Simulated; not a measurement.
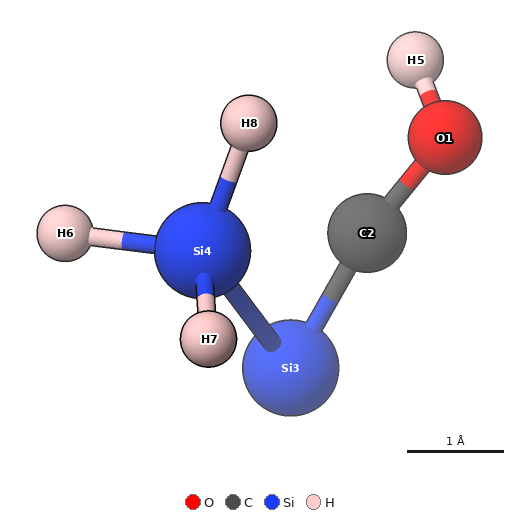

*The structure as given in the input (ball-and-stick view, seen at a tilt; atoms are numbered from 1 in the order of the input).*

Bond lengths as drawn: C–O 1.30 Å, C–Si 1.67 Å, H–O 0.97 Å, H–Si 1.49 Å and Si–Si 2.42 Å.

# Single-point calculation of CH4OSi2

CH4OSi2, SMILES OC#[Si][SiH3], computed with RKS PBE-D4/def2-TZVPP.

The geometry is a minimum found at another level. The geometry comes from this level: PBE0-D4/def2-TZVP.

The input
```yaml
crystal:
  periodic: [false, false, false]
  atoms:
    - {symbol: O, position_ang: [1.901379, -0.302383, 0.573867]}
    - {symbol: C, position_ang: [1.164239, 0.220720, -0.367085]}
    - {symbol: Si, position_ang: [0.475862, 0.870790, -1.746004]}
    - {symbol: Si, position_ang: [-1.056933, -0.132448, -0.162075]}
    - {symbol: H, position_ang: [1.983370, 0.295704, 1.329621]}
    - {symbol: H, position_ang: [-2.058015, 0.944128, 0.086198]}
    - {symbol: H, position_ang: [-1.741283, -1.237644, -0.889101]}
    - {symbol: H, position_ang: [-0.668619, -0.658868, 1.174580]}
basis:
  gaussian: {orbitals: def2-TZVPP}
hamiltonian: {xc: pbe, dispersion: d4}
```

Machine: 2 threads of Arm Neoverse V1, 23 GiB of memory available, shared host.

Launch command:
```bash
dft run in.yaml --threads 2 --pin off --events-out ev --progress --plain --max-ram 4352MiB
```

Log
```
Functional definition: PBE
  name "PBE"
  cite "Perdew, Burke & Ernzerhof, Phys. Rev. Lett. 77, 3865 (1996) doi:10.1103/PhysRevLett.77.3865"
  parent pbe
  parameter kappa = 0.804
  parameter beta = 0.06672455060314922
  exchange = pbe_x(kappa = kappa, mu = beta*pi^2/3)
  correlation = pbe_c(beta = beta)
1143 factors; their error is unknown
mean field evaluation 1: about -18879.8966 eV, gradient 7.1e1 eV
mean field evaluation 2: about -18787.0536 eV, gradient 1.9e2 eV
mean field evaluation 4: about -18890.0704 eV, gradient 3.1e1 eV
mean field evaluation 8: about -18891.8443 eV, gradient 2.9e-1 eV
mean field evaluation 16: about -18891.8085 eV, gradient 2.0e-4 eV
mean field -18891.80846495 eV, -694.2611557592 hartree, gradient 4.7e-5 eV, S^2 0.000000; 0 other end points of the search recorded, 0 dependent functions left out
reference -18891.80850416 eV, -694.2611572001 hartree; 23, 23 occupied and 179, 179 virtual orbitals, 1143 factors
Total energy: -18892.00538989 eV, -694.2683926174 hartree
```

Key numbers

- outcome: converged
- total energy: −18892.0054 eV
- mean-field energy: −18891.8085 eV
- dispersion energy: −0.1969 eV
- SCF solution under orbital rotations: stable
- wall time: 2.5 s (CPU time 4.8 s)
- peak memory: 0.23 GiB
